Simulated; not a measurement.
Geometry relaxation, with input and output: AsH3

System: AsH3.
Method: RKS PBE0-D4/def2-TZVP.

Figures and captions count atoms from 1; the log counts them from 0 in places.

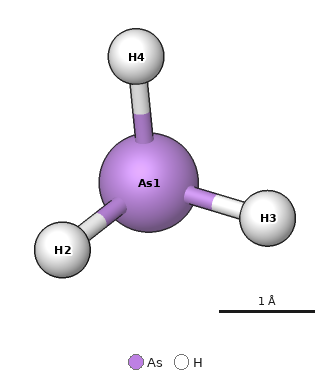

*The input geometry (ball-and-stick view, seen at a tilt; atoms are numbered from 1 in the order of the input).*

### The input
```yaml
crystal:
  periodic: [false, false, false]
  atoms:
    - {symbol: As, position_ang: [-0.022446, 0.046622, 1.193383]}
    - {symbol: H, position_ang: [1.181072, 0.587535, 1.948050]}
    - {symbol: H, position_ang: [-1.002146, 0.706081, 2.150119]}
    - {symbol: H, position_ang: [-0.018623, -1.249213, 1.988163]}
basis:
  gaussian: {orbitals: def2-TZVP}
hamiltonian: {xc: pbe0, dispersion: d4}
relax: {f_tol: 0.005, max_steps: 200}
```

Hardware: 4 threads of Arm Neoverse V2, 23 GiB of memory available, shared host.

Command:
```bash
dft run in.yaml --threads 4 --pin off --events-out ev --progress --plain --max-ram 9574MiB
```

### What the program printed
```
Functional definition: PBE0
  name "PBE0"
  cite "Adamo & Barone, J. Chem. Phys. 110, 6158 (1999) doi:10.1063/1.478522"
  cite "Perdew, Burke & Ernzerhof, Phys. Rev. Lett. 77, 3865 (1996) doi:10.1103/PhysRevLett.77.3865"
  parent pbe
  parameter a = 0.25
  parameter kappa = 0.804
  parameter beta = 0.06672455060314922
  exchange = (1 - a)*pbe_x(kappa = kappa, mu = beta*pi^2/3) + a*exact_x
  correlation = pbe_c(beta = beta)
555 factors; their error is unknown
mean field evaluation 1: about -60881.9017 eV, gradient 1.1e1 eV
mean field evaluation 2: about -60882.0561 eV, gradient 5.9e0 eV
mean field evaluation 4: about -60882.0951 eV, gradient 3.2e-1 eV
mean field evaluation 8: about -60882.3436 eV, gradient 1.5e-2 eV
mean field -60882.34359078 eV, -2237.3848594264 hartree, gradient 5.9e-6 eV, S^2 0.000000; 0 other end points of the search recorded, 0 dependent functions left out
the calculation of the forces begins
reference -60882.34361228 eV, -2237.3848602165 hartree; 18, 18 occupied and 48, 48 virtual orbitals, 555 factors
relax step   1: F+E_penalty+E_count = -60882.37066372 eV  Δ(F+E_penalty+E_count) = +0.000e0 eV  max|allowed force component| = 1.014e-1 eV/Å  Δτ_max = 0.0000 Å  (22 SCF iters, accepted)
these checks for a lower state are left out or cut short: starts, cluster_reference, orbital_swaps, neighbouring_geometries, increment
555 factors; their error is unknown
mean field evaluation 16: about -60882.0956 eV, gradient 4.5e-4 eV
mean field -60882.34385372 eV, -2237.3848690892 hartree, gradient 7.8e-6 eV, S^2 0.000000; 0 other end points of the search recorded, 0 dependent functions left out
the calculation of the forces begins
reference -60882.34387524 eV, -2237.3848698801 hartree; 18, 18 occupied and 48, 48 virtual orbitals, 555 factors
relax step   2: F+E_penalty+E_count = -60882.37094001 eV  Δ(F+E_penalty+E_count) = -2.763e-4 eV  max|allowed force component| = 1.795e-2 eV/Å  Δτ_max = 0.0088 Å  (27 SCF iters, accepted)
these checks for a lower state are left out or cut short: starts, cluster_reference, orbital_swaps, neighbouring_geometries, increment
555 factors; their error is unknown
mean field -60882.34366309 eV, -2237.3848620837 hartree, gradient 7.9e-6 eV, S^2 0.000000; 0 other end points of the search recorded, 0 dependent functions left out
the calculation of the forces begins
reference -60882.34368464 eV, -2237.3848628757 hartree; 18, 18 occupied and 48, 48 virtual orbitals, 555 factors
relax step   3: F+E_penalty+E_count = -60882.37074231 eV  Δ(F+E_penalty+E_count) = +1.977e-4 eV  max|allowed force component| = 8.837e-2 eV/Å  Δτ_max = 0.0065 Å  (28 SCF iters, rejected (line search))
these checks for a lower state are left out or cut short: starts, cluster_reference, orbital_swaps, neighbouring_geometries, increment
555 factors; their error is unknown
mean field evaluation 32: about -60882.3440 eV, gradient 6.3e-5 eV
mean field -60882.34397044 eV, -2237.3848733787 hartree, gradient 7.8e-6 eV, S^2 0.000000; 0 other end points of the search recorded, 0 dependent functions left out
the calculation of the forces begins
reference -60882.34399196 eV, -2237.3848741696 hartree; 18, 18 occupied and 48, 48 virtual orbitals, 555 factors
relax step   4: F+E_penalty+E_count = -60882.37105215 eV  Δ(F+E_penalty+E_count) = -1.121e-4 eV  max|allowed force component| = 1.635e-3 eV/Å  Δτ_max = 0.0032 Å  (28 SCF iters, accepted)
```

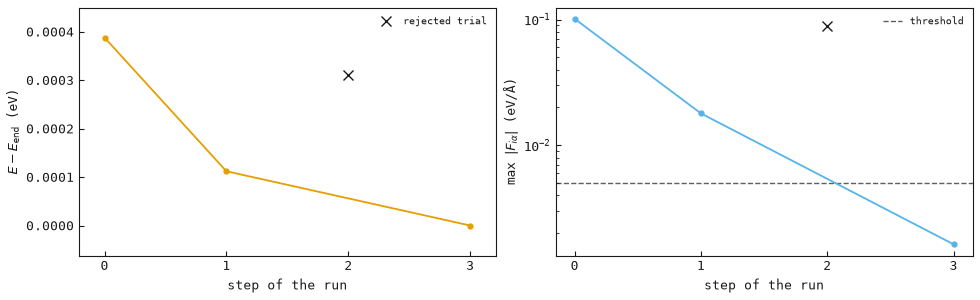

*Progress of the relaxation, step by step (the first geometry is step 0 here and step 1 in the log).*

After 3 geometry steps the energy has fallen by next to nothing (0.0 eV). The largest force component goes from 0.1 to 0.0016 eV/Å. The line search rejected the trial step at point 2 (counted from 0) and went back. The atom that moves furthest after the best rigid fit is As1 (0.006 Å). Largest moves by element: As 0.006 Å, H 0.005 Å. (Atoms are counted from 1 in the order of the input.)

```
555 factors; their error is unknown
mean field -60882.34397044 eV, -2237.3848733787 hartree, gradient 7.8e-6 eV, S^2 0.000000; 1 other end points of the search recorded, 0 dependent functions left out
the calculation of the forces begins
reference -60882.34399196 eV, -2237.3848741696 hartree; 18, 18 occupied and 48, 48 virtual orbitals, 555 factors
Total energy: -60882.37107367 eV, -2237.3858694041 hartree
Atom 0 at    -0.022863     0.046438     1.187083 Å, force     0.000190    -0.000047     0.001635 eV/Å
Atom 1 at     1.177612     0.586374     1.950455 Å, force     0.001222     0.000500    -0.000663 eV/Å
Atom 2 at    -0.998396     0.704223     2.151988 Å, force    -0.001341     0.000744    -0.000390 eV/Å
Atom 3 at    -0.018496    -1.246010     1.990190 Å, force    -0.000071    -0.001196    -0.000583 eV/Å
Dipole moment:     0.006405    -0.002650     0.070703 e Å
```

### Trajectory as extended XYZ (Å, eV, eV/Å), 4 frames, from step=1 to step=4
```
4
Properties=species:S:1:pos:R:3:forces:R:3 step=1 energy=-60882.37066
As   -0.0224    0.0466    1.1934   -0.0061  -0.0023  -0.1014
H     1.1811    0.5875    1.9481    0.0055   0.0037   0.0336
H    -1.0021    0.7061    2.1501   -0.0008   0.0039   0.0368
H    -0.0186   -1.2492    1.9882    0.0014  -0.0053   0.0310
4
Properties=species:S:1:pos:R:3:forces:R:3 step=2 energy=-60882.37094
As   -0.0230    0.0463    1.1846    0.0012   0.0009   0.0159
H     1.1750    0.5855    1.9515    0.0172   0.0063  -0.0069
H    -0.9956    0.7028    2.1526   -0.0179   0.0096  -0.0038
H    -0.0185   -1.2436    1.9910   -0.0005  -0.0168  -0.0053
4
Properties=species:S:1:pos:R:3:forces:R:3 step=3 energy=-60882.37074 accepted=F
As   -0.0229    0.0465    1.1864    0.0080  -0.0033   0.0884
H     1.1807    0.5879    1.9505   -0.0497  -0.0229  -0.0261
H    -1.0013    0.7061    2.1526    0.0414  -0.0278  -0.0345
H    -0.0187   -1.2494    1.9903    0.0004   0.0539  -0.0277
4
Properties=species:S:1:pos:R:3:forces:R:3 step=4 energy=-60882.37105
As   -0.0229    0.0464    1.1871    0.0002   0.0000   0.0016
H     1.1776    0.5864    1.9505    0.0012   0.0005  -0.0007
H    -0.9984    0.7042    2.1520   -0.0013   0.0007  -0.0004
H    -0.0185   -1.2460    1.9902   -0.0001  -0.0012  -0.0006
```

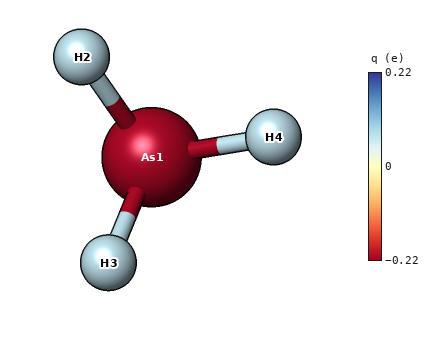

*Mulliken charges, as the colour of each atom (ball-and-stick view, seen at a tilt; atoms are numbered from 1 in the order of the input; Mulliken charges depend strongly on the basis).*

By element: As −0.21 and H +0.07 e.

### Key numbers

- outcome: converged
- total energy: −60882.3711 eV
- mean-field energy: −60882.3440 eV
- dispersion energy: −0.0271 eV
- SCF solution under orbital rotations: stable
- largest force (length of the vector) at the end: 0.002 eV/Å
- dipole moment: 0.34 D
- wall time: 1.6 s (CPU time 5.1 s)
- peak memory: 0.45 GiB
